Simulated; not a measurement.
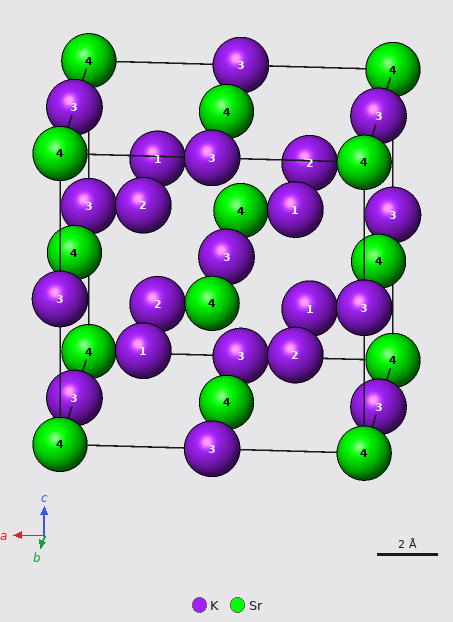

*The input geometry (spheres-only view of the cell 4 times as large as that of the calculation, set on its symmetry axes, seen at an oblique angle; atoms are numbered from 1 in the order of the input).*

Single-point calculation, with input and output: K3Sr

The run: single-point calculation of K3Sr (Fm-3m, 4 atoms in the cell). Method and program: DFT r2SCAN, scalar-relativistic, plane waves, PAW, no spin polarisation.

The structure derives from a Materials Project entry. Figures and captions count atoms from 1; the log counts them from 0 in places.

**Input**
```yaml
crystal:
  lattice:
    - [0.0, 5.165856, 5.165856]
    - [5.165856, 0.0, 5.165856]
    - [5.165856, 5.165856, 0.0]
  atoms:
    - { symbol: K, position: [0.25, 0.25, 0.25] }
    - { symbol: K, position: [0.75, 0.75, 0.75] }
    - { symbol: K, position: [0.5, 0.5, 0.5] }
    - { symbol: Sr, position: [0.0, 0.0, 0.0] }
basis:
  ecutwfc: 500
  fft_grid_basis: typed
kpoints:
  mp_grid: { grid: [6, 6, 6] }
hamiltonian:
  xc: r2scan
scf:
  occupations: { method: gaussian, width: 0.05 }
output:
  forces: true
  stress: true
  eigenvalues: true
  bader: true
  write_density: true
  volumetric_format: npy
```

Machine: 1 thread of Intel Xeon (Emerald Rapids), 360 GiB of memory available, shared host.

Run as:
```bash
dft run input.yaml --threads 1 --pin off --max-ram 2560MiB --backend cpu --events-out ev --progress --plain --runs-dir out
```

**What the program printed**
```
Engine: dft, x86_64-unknown-linux-gnu
Pseudopotentials: kind: paw
Pseudopotential: K, paw, valence charge 9, recommended cutoff 500 eV (meta_gga), K.paw
Pseudopotential: Sr, paw, valence charge 10, recommended cutoff 500 eV (meta_gga), Sr.paw
Functional definition: r2SCAN
  parameter k0 = 0.174
  parameter k1 = 0.065
  parameter a1 = 4.9479
  exchange = r2scan_x(k0 = k0, k1 = k1, a1 = a1)
  correlation = r2scan_c
Crystal: 4 atoms, lattice volume = 275.713 Å³
Basis set: ecut = 500 eV, 6879 PW (Γ), exchange–correlation on 216×216×216 points (64 copies of the dense FFT grid, shifted against one another)
Bands: 23, of which v1, the nominal top of the filled ones, is band 19 counted from 1 (18 counted from 0)
Symmetry: 48 space group operations
Space group: Fm-3m (ITA 225), of the structure as read, at distance tolerance 6.5e-5 Å
k-points: 16 of 216
Non-local potential: K, projectors of the file, l = 0: 3, l = 1: 2, l = 2: 2
Non-local potential: Sr, projectors of the file, l = 0: 3, l = 1: 2, l = 2: 2
PAW form: soft (Blöchl's): semilocal exchange-correlation on the pseudo side does not see the compensation charge
PAW frozen core: K, regenerated for the run's functional (the file was generated under x = pbe(κ = 0.804, μ = 0.2195149727645171), c = pbe(β = 0.06672455060314922))
PAW frozen core: Sr, regenerated for the run's functional (the file was generated under x = pbe(κ = 0.804, μ = 0.2195149727645171), c = pbe(β = 0.06672455060314922))
PAW one-centre angular grid: K, 302 points (default); XC on 160 Gauss nodes
PAW one-centre angular grid: Sr, 302 points (default); XC on 160 Gauss nodes
Initial density: superposition of atomic densities (neutral atoms: chi_scale 0, normalization atom), corrected by the library's trained network
Initial wavefunctions: pseudopotential atomic-orbital guess
Functional: x = r2scan, c = r2scan; τ floored in thin density (d = 2e-4 eV/Å³)
SCF iter   1: F=—  HF=-8182.078629 eV  |F-HF|=—  |Δ(HF+E_count)|=         —  Δρ=2.23e-3  dr2=1.19e-2  dr2_τ=1.30e-3  ethr=1.77e-3  ⟨swp⟩=9.2  Hψ=2373  notcnv=0
preconditioner: auto → Resta (q_TF=auto, 1.952 Å⁻¹)  ε∞=7.5  [insulator: Δε(μ)=0.132 eV  Ē_g=1.964 eV  σ=0.050 eV  W_gap=0.60  n_scr=26 (ndim 8)  ℏωp=5.0 eV  f_vac=0.000  D(μ)=1.32/eV (n_scr^D=0)  ε∞_Penn≈7.5]
SCF iter   2: F=—  HF=-8182.094112 eV  |F-HF|=—  |Δ(HF+E_count)|=   1.55e-2  Δρ=1.23e-3  dr2=5.12e-3  dr2_τ=2.09e-4  ethr=3.22e-5  ⟨swp⟩=2.6  Hψ=822  notcnv=0  defer=6
SCF iter   3: F=—  HF=-8182.096700 eV  |F-HF|=—  |Δ(HF+E_count)|=   2.59e-3  Δρ=2.38e-4  dr2=5.90e-4  dr2_τ=9.27e-6  ethr=1.38e-5  ⟨swp⟩=2.9  Hψ=685  notcnv=0  defer=6
SCF iter   4: F=—  HF=-8182.096710 eV  |F-HF|=—  |Δ(HF+E_count)|=   9.96e-6  Δρ=6.12e-5  dr2=1.10e-5  dr2_τ=1.43e-6  ethr=1.59e-6  ⟨swp⟩=2.2  Hψ=638  notcnv=0  defer=6
SCF iter   5: F=—  HF=-8182.096661 eV  |F-HF|=—  |Δ(HF+E_count)|=   4.91e-5  Δρ=1.32e-5  dr2=1.21e-6  dr2_τ=4.18e-8  ethr=2.98e-8  ⟨swp⟩=2.5  Hψ=628  notcnv=0  defer=6
SCF iter   6: F=—  HF=-8182.096662 eV  |F-HF|=—  |Δ(HF+E_count)|=   7.42e-7  Δρ=3.39e-6  dr2=1.39e-7  dr2_τ=3.68e-9  ethr=3.28e-9  ⟨swp⟩=2.0  Hψ=534  notcnv=0  defer=6
SCF iter   7: F=-8182.096662 eV  HF=-8182.096662 eV  |F-HF|=3.48e-9  |Δ(HF+E_count)|=   8.30e-8  Δρ=1.14e-6  dr2=6.54e-9  dr2_τ=6.17e-10  ethr=2.70e-10  ⟨swp⟩=9.4  Hψ=1894  notcnv=0
SCF 1 converged in 7 iterations: F = -8182.096662 eV  dr2 = 6.54e-9
  greatest PAW one-centre occupation: 0.990 electrons in one spin orbital (limit 2), on the K atom at site 1 (counted from 0), in its partial waves of l = 0
SCF converged after 7 iterations
Free energy (F): -8182.096662 eV
Harris-Foulkes:  -8182.096662 eV  (|F-HF|=3.48e-9)
Internal energy: -8182.094926 eV  (E = F + TS)
E sigma→0 (E₀):  -8182.095794 eV
Entropy (-TS):   -0.001736 eV (-0.434 meV/atom)
Fermi energy:    2.499002 eV
--- Per-component energies (eV) ---
  E_band       = -602.566440
  E_kinetic    = 996.837332
  E_local      = -3048.972400  (includes V_loc(G=0)·N_el)
  E_nonlocal   = 241.027640
  E_hartree    = 1004.132282
  E_xc         = -557.012639
  E_vxc        = -725.081586  (∫ρ·V_xc dr)
  E_paw        = -5079.512848  (= ΣΔE_a)
  E_vpaw       = -117.399658  (= ΣTr[D̂ρ^β])
  E_aug_tail   = -0.000007  (compensation charges beyond the density's cutoff)
  E_vtau       = 42.757430  (kinetic-family band-sum trace: ∫τ·v_τ [+ j·A + Jᵃ·Aᵃ] dr)
  E_ewald      = -1737.859693
  E_core_change = -0.734592  (= ΣΔE_core)
  E_smearing   = -0.001736  (= −TS)
  E_closure    = -0.000000  (closes the sum)
  Σ components = -8182.096662   (vs F -8182.096662, Δ=0.00e0)
--- Forces (eV/Å), atoms counted from 1 ---
  atom   1  K     -0.00000000     0.00000000    -0.00000000
  atom   2  K     -0.00000000    -0.00000000     0.00000000
  atom   3  K      0.00000000    -0.00000000    -0.00000000
  atom   4  Sr    -0.00000000     0.00000000    -0.00000000
  max |Σ_I F_I| component: 2.31e-18 eV/Å
--- Stress (GPa, compression-positive) ---
        0.134071       0.000000      -0.000000
       -0.000000       0.134071       0.000000
        0.000000      -0.000000       0.134071
  P = ⅓ Tr σ = 0.1341 GPa (1.341 kbar)
--- Band table (eV; the first three rows and the last of 16) ---
  k-point 0: bands = ["-36.6384", "-30.8994", "-30.7928", "-30.7919", "-17.9485", "-17.9485", "-17.9485", "-13.6122", "-13.6122", "-13.6122", "-13.5135", "-13.5135", "-13.5135", "-13.4966", "-13.4966", "-13.4966", "-0.2994", "3.3581", "3.3581", "3.3581", "3.4894", "3.4894", "3.7240"]
  k-point 1: bands = ["-36.6384", "-30.8994", "-30.7928", "-30.7920", "-17.9485", "-17.9485", "-17.9485", "-13.6128", "-13.6128", "-13.6124", "-13.5122", "-13.5122", "-13.5109", "-13.4994", "-13.4974", "-13.4974", "-0.1560", "2.8153", "3.3129", "3.3129", "3.4690", "3.4690", "3.6469"]
  k-point 2: bands = ["-36.6384", "-30.8994", "-30.7927", "-30.7922", "-17.9486", "-17.9485", "-17.9485", "-13.6140", "-13.6140", "-13.6125", "-13.5092", "-13.5092", "-13.5063", "-13.5045", "-13.4993", "-13.4993", "0.2555", "1.8890", "3.2465", "3.2465", "3.4489", "3.4489", "3.5717"]
  k-point 15: bands = ["-36.6384", "-30.8993", "-30.7925", "-30.7923", "-17.9486", "-17.9486", "-17.9486", "-13.6176", "-13.6151", "-13.6106", "-13.5159", "-13.5061", "-13.5040", "-13.5013", "-13.4995", "-13.4988", "1.1906", "1.6932", "2.0486", "2.1132", "3.5010", "3.5031", "4.0552"]
--- Bader charges: 4 sites ---
  site symbol  charge [e]  shift [e]
     0      K      0.5316     0.0000
     1      K      0.5316     0.0000
     2      K      0.5598     0.0000
     3     Sr     -1.6230     0.0000
  estimated error of the sums over rays = 1.5e-4 e
```

**Key numbers**

| quantity | value |
| --- | --- |
| outcome | converged |
| space group (tolerance 0.01 Å) | Fm-3m (225) |
| electrons treated | 37 |
| free energy | −8182.0967 eV |
| Fermi energy | 2.499 eV |
| gap on the k-point mesh | none (metallic) |
| pressure | 0.13 GPa |
| largest force (length of the vector) | under 0.001 eV/Å |
| wall time | 29 s |
| peak memory | 1.3 GiB |
